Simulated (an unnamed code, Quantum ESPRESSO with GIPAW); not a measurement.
**Shieldings and field gradients in CO2**

Aim: the magnetic shielding tensor of every site in CO2 and the field gradients at its nuclei.

Method: DFT, LDA, plane-wave PAW (pslibrary 1.0.0 recipes), scalar-relativistic, GIPAW; a patched development version of the program, in Quantum ESPRESSO with GIPAW 8.0dev (patched build).

## (1) The starting structure

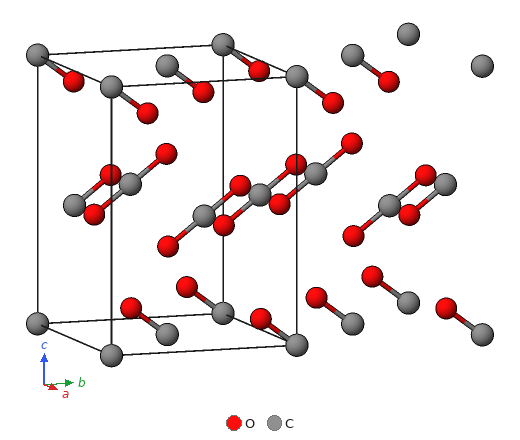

Start, viewed slightly off an axis; oxygen red, carbon grey. 1×2×1 cells are drawn. This picture shows the conventional cell, with its axes. Bonds to atoms that aren't drawn are left out. Some periodic images of atoms are drawn too.

The cell is a computed entry of the Materials Project; it need not be the form that is stable at ambient conditions.

This structure had its atoms relaxed beforehand (DFT, LDA, plane-wave PAW, default files (PAW set soft_2), scalar-relativistic, the unnamed code), starting from the database entry, since shieldings follow bond lengths closely.

## (2) The SCF step

GIPAW is a response on top of the ground state, so the wavefunctions come first. Their errors pass straight into the induced current, hence the tight threshold. No empty states are asked for: the response is solved without them. The mesh has a spacing of 0.36 Å⁻¹ at most. The PAW files were made with ld1.x from the pslibrary 1.0.0 recipes, with GIPAW reconstruction switched on.

The input, scf.in:

```
&control
  calculation = 'scf'
  prefix = 'x'
  outdir = './tmp/'
  pseudo_dir = './'
/
&system
  ibrav = 0
  nat = 6
  ntyp = 2
  ecutwfc = 55
  ecutrho = 330
  nbnd = 16
/
&electrons
  conv_thr = 1.0d-10
  mixing_beta = 0.7
  electron_maxstep = 100
/
ATOMIC_SPECIES
  O 15.999 O.lda-n-kjpaw_psl.1.0.0-gipaw.UPF
  C 12.011 C.lda-n-kjpaw_psl.1.0.0-gipaw.UPF
CELL_PARAMETERS angstrom
  2.63591123 -2.38737812 0.00000000
  2.63591123 2.38737812 0.00000000
  0.00000000 0.00000000 6.58717491
ATOMIC_POSITIONS crystal
  O 0.30524461 0.69475539 0.60557326
  O 0.69475539 0.30524461 0.39442674
  O 0.19475539 0.80524461 0.10557326
  O 0.80524461 0.19475539 0.89442674
  C 0.50000000 0.50000000 0.50000000
  C -0.00000000 0.00000000 0.00000000
K_POINTS automatic
  5 5 3 0 0 0
```

Run with:

```sh
mpirun -np 4 pw.x -nk 4 -in scf.in > scf.out
```

Output:

```text
using ibrav=0 with symmetry is DISCOURAGED, use correct ibrav instead

     bravais-lattice index     =            0
     lattice parameter (alat)  =       6.7205  a.u.
     unit-cell volume          =     559.4713 (a.u.)^3
     number of atoms/cell      =            6
     number of atomic types    =            2
     number of electrons       =        32.00
     number of Kohn-Sham states=           16
     kinetic-energy cutoff     =      55.0000  Ry
     charge density cutoff     =     330.0000  Ry
     scf convergence threshold =      1.0E-10
     mixing beta               =       0.7000
     number of iterations used =            8  plain     mixing
     Exchange-correlation= SLA-PZ-NOGX-NOGC
                           (   1   1   0   0   0   0   0)
[...]
O                 6.00    15.99900     O ( 1.00)
     C                 4.00    12.01100     C ( 1.00)

      8 Sym. Ops., with inversion, found ( 4 have fractional translation)
[...]
number of k points=    18
[...]
Dense  grid:    56621 G-vectors     FFT dimensions: (  40,  40,  72)

     Smooth grid:    30845 G-vectors     FFT dimensions: (  32,  32,  60)

     Check: negative core charge=   -0.000008

     Initial potential from superposition of free atoms

     starting charge      31.9999, renormalised to      32.0000
     Starting wfcs are   24 randomized atomic wfcs

     Self-consistent Calculation

     iteration #  1     ecut=    55.00 Ry     beta= 0.70
     Davidson diagonalization with overlap
     ethr =  1.00E-02,  avg # of iterations =  2.1

     total energy              =    -197.97271980 Ry
     estimated scf accuracy    <       0.85694903 Ry

     iteration #  2     ecut=    55.00 Ry     beta= 0.70
     Davidson diagonalization with overlap
     ethr =  2.68E-03,  avg # of iterations =  7.9

     total energy              =    -198.31543116 Ry
     estimated scf accuracy    <       0.94665764 Ry

     iteration #  3     ecut=    55.00 Ry     beta= 0.70
     Davidson diagonalization with overlap
     ethr =  2.68E-03,  avg # of iterations =  1.4

     total energy              =    -198.12690483 Ry
     estimated scf accuracy    <       0.27836217 Ry

[...]
total energy              =    -198.46336529 Ry
[...]
iteration # 38     ecut=    55.00 Ry     beta= 0.70
     Davidson diagonalization with overlap
     ethr =  5.40E-11,  avg # of iterations =  2.8

     total energy              =    -198.46336527 Ry
     estimated scf accuracy    <       0.00000005 Ry

     iteration # 39     ecut=    55.00 Ry     beta= 0.70
     Davidson diagonalization with overlap
     ethr =  5.40E-11,  avg # of iterations =  5.8

     End of self-consistent calculation
     [one-electron energies left out]

!    total energy              =    -198.46336528 Ry
     total all-electron energy =      -749.618165 Ry
     estimated scf accuracy    <          3.7E-11 Ry

     The total energy is the sum of the following terms:
     one-electron contribution =     -87.40198722 Ry
     hartree contribution      =      56.66551458 Ry
     xc contribution           =     -38.02606183 Ry
     ewald contribution        =     -83.46094763 Ry
     one-center paw contrib.   =     -46.23988318 Ry

     convergence has been achieved in  39 iterations
[...]
JOB DONE.
```

It converged in 39 cycles to an estimated accuracy of 4e-11 Ry, on 18 irreducible k-points.

## (3) Shieldings

A uniform field breaks periodicity, so gipaw.x applies it as a wave of small q and takes the limit. It solves for the first-order states, builds the induced current and gets the field at each nucleus by Biot–Savart; the PAW spheres add what the smooth waves miss near the nuclei. pawproj makes the reconstruction use the PAW data sets' own projectors.

The input, nmr.in:

```
&inputgipaw
  job = 'nmr'
  prefix = 'x'
  tmp_dir = './tmp/'
  restart_mode = 'from_scratch'
  verbosity = 'low'
  q_gipaw = 0.01
  spline_ps = .true.
  conv_threshold = 1.0d-11
  use_nmr_macroscopic_shape = .false.
  pawproj(1) = .true.
  pawproj(2) = .true.
/
```

Run with:

```sh
mpirun -np 4 gipaw.x -in nmr.in > nmr.out
```

Output:

```text
[banner, memory and clock lines left out]
[a note of our patched build left out]

     Parallelizing q-star over 1 images

     IMPORTANT: XC functional enforced from input :
     Exchange-correlation= PZ
                           (   1   1   0   0   0   0   0)
     Any further DFT definition will be discarded
     Please, verify this is what you really want

     Check: negative core charge=   -0.000008
[...]
alpha_pv=     41.1915 eV

     spline_ps is .false., expect some extrapolation errors

     q-space interpolation up to    66.00 Rydberg

     GIPAW job: nmr
     NMR macroscopic correction: no
[...]
Computing the magnetic susceptibility     isolve=0    ethr=  0.1000E-10
     Starting from scratch
     k-point #    1 of    18      pool #  1
[...]
End of magnetic susceptibility calculation

     f-sum rule (1st term):
           -29.8041          0.0000          0.0000
             0.0000        -29.8371          0.0000
             0.0000          0.0000        -29.8219

     f-sum rule (2nd term):
            -0.8006         -0.0000          0.0000
            -0.0000         -0.7678          0.0000
             0.0000          0.0000         -0.7829

     f-sum rule (should be   -30.6034):
           -30.6047         -0.0000          0.0000
            -0.0000        -30.6049          0.0000
             0.0000          0.0000        -30.6048

[... susceptibilities left out ...]
     Contributions to the NMR chemical shifts: -------------------------------

     Macroscopic shape contribution in ppm:                    0.00
             0.0000          0.0000          0.0000
             0.0000          0.0000          0.0000
             0.0000          0.0000          0.0000

     Core contribution in ppm:

     Atom  1  O   pos: (  0.741185  0.261479  1.121661)  core sigma:         269.57
     Atom  2  O   pos: (  0.741185 -0.261479  0.730569)  core sigma:         269.57
     Atom  3  O   pos: (  0.741185  0.409822  0.195546)  core sigma:         269.57
     Atom  4  O   pos: (  0.741185 -0.409822  1.656685)  core sigma:         269.57
     Atom  5  C   pos: (  0.741185  0.000000  0.926115)  core sigma:         199.09
     Atom  6  C   pos: (  0.000000  0.000000  0.000000)  core sigma:         199.09

     Bare contribution in ppm:

     Atom  1  O   pos: (  0.741185  0.261479  1.121661)  bare sigma:          49.89
[...]
Atom  2  O   pos: (  0.741185 -0.261479  0.730569)  bare sigma:          49.89
[...]
Atom  3  O   pos: (  0.741185  0.409822  0.195546)  bare sigma:          49.89
[...]
Atom  4  O   pos: (  0.741185 -0.409822  1.656685)  bare sigma:          49.89
[...]
Atom  5  C   pos: (  0.741185  0.000000  0.926115)  bare sigma:         -54.57
[...]
Atom  6  C   pos: (  0.000000  0.000000  0.000000)  bare sigma:         -54.57
[...]
Diamagnetic contribution in ppm:

     Atom  1  O   pos: (  0.741185  0.261479  1.121661)  dia sigma:          18.03
[...]
Atom  2  O   pos: (  0.741185 -0.261479  0.730569)  dia sigma:          18.03
[...]
Atom  3  O   pos: (  0.741185  0.409822  0.195546)  dia sigma:          18.03
[...]
Atom  4  O   pos: (  0.741185 -0.409822  1.656685)  dia sigma:          18.03
[...]
Atom  5  C   pos: (  0.741185  0.000000  0.926115)  dia sigma:           5.02
[...]
Atom  6  C   pos: (  0.000000  0.000000  0.000000)  dia sigma:           5.02
[...]
Paramagnetic contribution in ppm:

     Atom  1  O   pos: (  0.741185  0.261479  1.121661)  para sigma:          50.29
[...]
Atom  2  O   pos: (  0.741185 -0.261479  0.730569)  para sigma:          50.29
[...]
Atom  3  O   pos: (  0.741185  0.409822  0.195546)  para sigma:          50.29
[...]
Atom  4  O   pos: (  0.741185 -0.409822  1.656685)  para sigma:          50.29
[...]
Atom  5  C   pos: (  0.741185  0.000000  0.926115)  para sigma:         -81.77
[...]
Atom  6  C   pos: (  0.000000  0.000000  0.000000)  para sigma:         -81.77
[...]
Paramagnetic US occ-occ contribution in ppm:

     Atom  1  O   pos: (  0.741185  0.261479  1.121661)  para_oo sigma:          -3.77
[...]
Atom  2  O   pos: (  0.741185 -0.261479  0.730569)  para_oo sigma:          -3.77
[...]
Atom  3  O   pos: (  0.741185  0.409822  0.195546)  para_oo sigma:          -3.77
[...]
Atom  4  O   pos: (  0.741185 -0.409822  1.656685)  para_oo sigma:          -3.77
[...]
Atom  5  C   pos: (  0.741185  0.000000  0.926115)  para_oo sigma:          -1.21
[...]
Atom  6  C   pos: (  0.000000  0.000000  0.000000)  para_oo sigma:          -1.21
[...]
Paramagnetic US L_R Q_R contribution in ppm:

     Atom  1  O   pos: (  0.741185  0.261479  1.121661)  para_lq sigma:        -207.45
[...]
Atom  2  O   pos: (  0.741185 -0.261479  0.730569)  para_lq sigma:        -207.45
[...]
Atom  3  O   pos: (  0.741185  0.409822  0.195546)  para_lq sigma:        -207.45
[...]
Atom  4  O   pos: (  0.741185 -0.409822  1.656685)  para_lq sigma:        -207.45
[...]
Atom  5  C   pos: (  0.741185  0.000000  0.926115)  para_lq sigma:         -30.96
[...]
Atom  6  C   pos: (  0.000000  0.000000  0.000000)  para_lq sigma:         -30.96
[...]
Total NMR chemical shifts in ppm: ---------------------------------------
     (adopting the Simpson convention for anisotropy and asymmetry)-----------

     Atom  1  O   pos: (  0.741185  0.261479  1.121661)  Total sigma:         176.55
            78.0790          0.0000         -0.0000
            -0.0000        267.6553        143.4385
            -0.0000        144.2480        183.9246

     O       1    anisotropy:    298.57    eta:    0.0106
[...]
Atom  2  O   pos: (  0.741185 -0.261479  0.730569)  Total sigma:         176.55
[... its tensor is left out ...]
     Atom  3  O   pos: (  0.741185  0.409822  0.195546)  Total sigma:         176.55
[... its tensor is left out ...]
     Atom  4  O   pos: (  0.741185 -0.409822  1.656685)  Total sigma:         176.55
[... its tensor is left out ...]
     Atom  5  C   pos: (  0.741185  0.000000  0.926115)  Total sigma:          35.59
           -81.2432          0.0000          0.0000
             0.0000        143.5094        167.6639
            -0.0000        169.0826         44.5091

     C       5    anisotropy:    350.87    eta:    0.0011
[...]
Atom  6  C   pos: (  0.000000  0.000000  0.000000)  Total sigma:          35.59
[... its tensor is left out ...]
```

The f-sum rule is met to 0.0015 of 30.6 (0.005 %). Converged shieldings require that this miss be small, but a small miss does not prove them.

From the symmetric part of each tensor, with principal values σ11 ≤ σ22 ≤ σ33: σ_iso is their mean, the span is σ33 − σ11 and the skew 3(σ_iso − σ22)/span. (gipaw.x prints an anisotropy in another convention.)

| site | atom no. | atoms in cell | σ_iso (ppm) | span (ppm) | skew |
| --- | --- | --- | --- | --- | --- |
| O | 1 | 4 | 176.6 | 299.6 | 0.99 |
| C | 5 | 2 | 35.6 | 351.0 | 1.00 |

The macroscopic shape term is switched off. For a spherical sample the valence susceptibility of this run would add about 7 ppm to every site, a rough estimate, since the susceptibility converges slowly and lacks part of the PAW terms. Differences within the crystal don't depend on it, but shieldings of different compounds can't be compared to better than a few ppm without it.

In this run the largest span is that of C (site symmetry 2/m), with principal values -81.5, -81.2 and 269.5 ppm. On O the most shielded direction lies along its short bond to C: a field along the bond can't mix the bonding orbital with those across it, so the paramagnetic term is smallest there.

How the isotropic values are made up (ppm). The core part is that of the free atom's core; bare is the current of the smooth valence states; the last two are what the PAW spheres add to the diamagnetic and the paramagnetic current:

| site | core | bare | reconstruction, dia | reconstruction, para |
| --- | --- | --- | --- | --- |
| O | 269.6 | 49.9 | 18.0 | -160.9 |
| C | 199.1 | -54.6 | 5.0 | -113.9 |

## (4) Quadrupolar couplings

17O has a quadrupole moment, which couples to the field gradient and broadens the lines. The gradient is a property of the ground-state density and needs no response; it is taken from a second code that counts the whole PAW charge. C_Q = eQV_zz/h, with Q = -0.02558 barn for 17O.

This step: DFT, LDA, plane-wave PAW, default files (PAW set soft_2), scalar-relativistic, field gradients (unnamed code), on the same atoms.

The input, input.yaml:

```yaml
crystal:
  lattice:
    - [2.63591123, -2.38737812, 0.0]
    - [2.63591123, 2.38737812, 0.0]
    - [0.0, 0.0, 6.58717491]
  atoms:
    - { symbol: O, position: [0.3052446051, 0.6947553949, 0.6055732551] }
    - { symbol: O, position: [0.6947553949, 0.3052446051, 0.3944267449] }
    - { symbol: O, position: [0.1947553949, 0.8052446051, 0.1055732551] }
    - { symbol: O, position: [0.8052446051, 0.1947553949, 0.8944267449] }
    - { symbol: C, position: [0.5, 0.5, 0.5] }
    - { symbol: C, position: [0.0, 0.0, 0.0] }
kpoints:
  mp_grid: { grid: [5, 5, 3] }
scf:
  occupations: { method: fixed }
hamiltonian:
  xc: lda
output:
  forces: false
  stress: false
  efg: { quadrupole_moments_barn: { O: -0.02558 } }
  write_density: true
  write_potential: true
  elf: true
  volumetric_format: npy
```

Run with:

```sh
dft run input.yaml --threads 4 --pin off --max-ram 8192MiB --backend cpu --events-out ev --progress --plain --runs-dir out
```

Output:

```text
[... set-up, SCF cycles and energies left out ...]
--- PAW observables at the nuclei: V_zz in 10²¹ V/m², potentials from the cell's mean, atoms counted from 1 ---
  atom   1  O  V_zz =    +6.298876   η = 0.0368   by run symmetry: allowed   C_q = -3.8960 MHz
  atom   2  O  V_zz =    +6.298876   η = 0.0368   by run symmetry: allowed   C_q = -3.8960 MHz
  atom   3  O  V_zz =    +6.298876   η = 0.0368   by run symmetry: allowed   C_q = -3.8960 MHz
  atom   4  O  V_zz =    +6.298876   η = 0.0368   by run symmetry: allowed   C_q = -3.8960 MHz
  atom   5  C  V_zz =    -2.981816   η = 0.0187   by run symmetry: allowed
  atom   6  C  V_zz =    -2.981816   η = 0.0187   by run symmetry: allowed
--- Band table (eV; the first three rows and the last of 18) ---
  k-point 0: bands = ["-22.3338", "-22.1616", "-21.1919", "-21.1148", "-6.9376", "-6.8816", "-6.8412", "-5.8553", "-5.3858", "-5.3376", "-5.3132", "-5.2946", "-2.7773", "-2.7161", "-2.4201", "-2.3518", "4.6147", "5.2970", "5.9070", "5.9920", "6.9406", "7.5670"]
  k-point 1: bands = ["-22.2939", "-22.2081", "-21.1692", "-21.1310", "-7.0853", "-7.0320", "-6.3412", "-5.8103", "-5.5417", "-5.4062", "-5.3646", "-5.3190", "-2.6893", "-2.6155", "-2.5113", "-2.4287", "5.1127", "5.4605", "5.8059", "6.1915", "6.4120", "6.7486"]
  k-point 2: bands = ["-22.2769", "-22.1336", "-21.2026", "-21.1440", "-7.1898", "-6.8730", "-6.5265", "-6.1293", "-5.6727", "-5.5588", "-5.3964", "-5.3467", "-2.7034", "-2.4217", "-2.3850", "-2.2257", "5.2468", "5.5418", "5.9322", "6.1663", "6.8569", "8.0446"]
  k-point 17: bands = ["-22.0507", "-22.0232", "-21.2431", "-21.2373", "-7.2812", "-7.1085", "-6.6627", "-6.4473", "-6.3688", "-5.9825", "-5.8371", "-5.5265", "-2.4956", "-2.2479", "-2.2181", "-1.9541", "6.2446", "6.7566", "6.9425", "7.0446", "8.9392", "9.2370"]

[the lines on potentials at the nuclei are left out]
```

Elapsed: 0.44 s, on 4 threads; peak memory 0.43 GiB.

The same from gipaw.x, job efg, which warns that it leaves out the neighbours' augmentation charge. V_zz in 10²¹ V/m²:

| site | unnamed code | gipaw.x | η_Q, first | η_Q, second |
| --- | --- | --- | --- | --- |
| O | 6.299 | 5.984 | 0.04 | 0.04 |
| C | -2.982 | -4.264 | 0.02 | 0.01 |

Among gradients over 0.05 the ratio is farthest from one on C, by 43 %; the first column is used below.

Among nuclei of half-integer spin the second-order effect is largest for 17O on O (spin 5/2, C_Q -3.90 MHz): at 9.4 T it moves the centre of gravity of the MAS line by -31 ppm from δ_iso, and by a quarter of that at twice the field, by δ_Q = −(3/40)(C_Q/ν0)²(1 + η²/3)[I(I+1) − 3/4]/[I²(2I−1)²] × 10⁶ ppm with ν0 = 54.3 MHz.

## (5) From shieldings to shifts

Spectra are read against a reference compound, and shifts rise as shieldings fall. A slope other than one corrects for the functional's tendency to overstate or understate differences of shielding.

To turn shieldings into shifts, lines fitted to measured solids are used. 13C: δ = (159.6 − σ) / 1.019, zero at TMS, fitted to 5 measured values, from C, Li2CO3, MgCO3, Na2CO3 and SiC, with a scatter of 0.55 ppm r.m.s., on σ without the shape term. Kinds of site that fitted badly were split off after the misses were seen, so the scatter is that of the points kept.

Covalently bonded atoms count as neighbours within 1.18 times the sum of their radii. Otherwise a cation's neighbours lie within 1.2 times its shortest bond (1.3 for large cations, each anion's radius taken off where they differ), and an anion's are the cations that count it.

| site | atom no. | atoms in cell | surroundings | bonds (Å) | δ_iso (ppm) | C_Q (MHz) | η_Q |
| --- | --- | --- | --- | --- | --- | --- | --- |
| O | 1 | 4 | bound to C | 1.161 | - | -3.90 | 0.04 |
| C | 5 | 2 | CO2 | 1.161 | 121.7 | - | - |

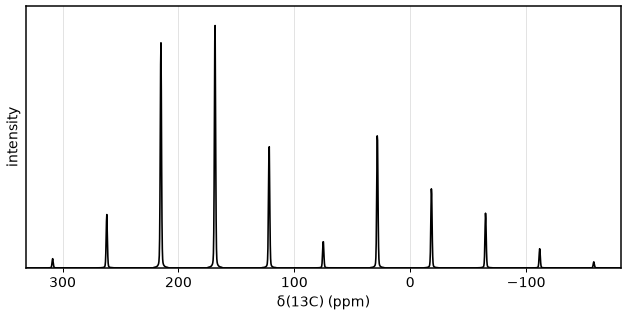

Simulated spectrum: 13C MAS at 10 kHz, 20 T (214.2 MHz), lines broadened by 1.2 ppm; rigid lattice, with dipolar and J couplings left out. Lines over 1.5 % of the strongest (ppm: area): 308.5: 0.04, 261.8: 0.21, 215.1: 0.91, 168.4: 1.00, 121.7: 0.51, 75.0: 0.11, 28.4: 0.55, -18.3: 0.33, -65.0: 0.22, -111.7: 0.08, -158.4: 0.02. Spinning sidebands lie 46.7 ppm apart.

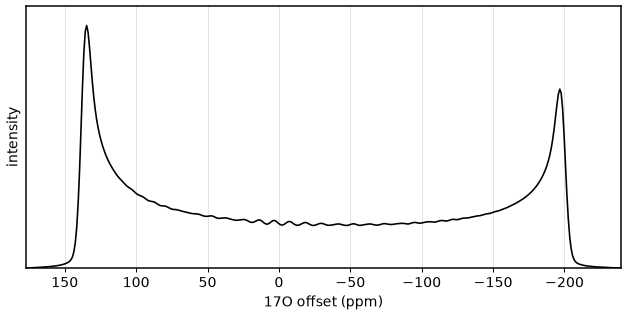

Simulated spectrum: 17O static powder, 11.7 T (67.6 MHz), central transition to second order, lines broadened by 6.7 ppm; the axis counts ppm from the isotropic position of O, as −Δσ; rigid lattice, with dipolar and J couplings and satellite transitions left out. Most prominent maxima (ppm: height): 135: 1.00, -197: 0.74.

## (6) Result

Each row names what was changed: the structure as given shows what the relaxation did; another mesh tests the sampling of the zone; non-relativistic files show the scalar-relativistic share; GIPAW's default projectors test the reconstruction.

Changes of σ_iso (ppm) against the run above (LDA, cutoffs 55 and 330 Ry, mesh 5×5×3).

| run | f-sum miss | O | C |
| --- | --- | --- | --- |
| structure as given | 0.0016 | -4.4 | -1.1 |
| mesh 6×6×3 | 0.0016 | -0.0 | +0.0 |
| non-relativistic files | 0.0015 | +0.4 | +0.2 |
| GIPAW's own projectors | 0.0015 | -2.7 | -1.1 |
| mesh 3×3×2 (coarse on purpose) | 0.029 | -0.5 | -0.0 |

The largest move is -4.4 ppm, on O, from structure as given.

## (7) Summary of results

```json
{"13C shift": "121.7 ppm", "17O shielding without shape term": "176.6 ppm", "17O size of C_Q": "3.90 MHz"}
```

What this shows: 13C has one site (CO2), with isotropic shift 121.7 ppm. Going to mesh 6×6×3 changes no isotropic shielding by more than 0.0037 ppm, so the main run is converged in that respect. A higher cutoff was not carried through on these files. The run with mesh 3×3×2 is off by 0.016 ppm on C, and by 0.54 ppm at most. In PBE checks against another PAW code, field gradients made this way came out 2 to 6 % larger on O (three silicas and corundum) and 10 % smaller on Al (corundum alone). This build of gipaw.x prints that it is not audited and that its numbers are no references by themselves. It also reports spline_ps as false although the input sets it; why was not traced.

[Banner, clock, file and message-heading lines were taken out of the pw.x and gipaw.x logs.]

[Logs are printed without paths, hosts, clocks, repeated set-up lines and the standing remarks that a program may print on its own settings, such as how far it seeks lower states.]

[Hosts, paths, dates, database ids (printed as entryN), source tags and the programs' standing remarks are cut or masked in the printed files.]

[Where no reference line passes its bar on scatter, no shift is given, so a measured shift of this compound may stand uncompared.]
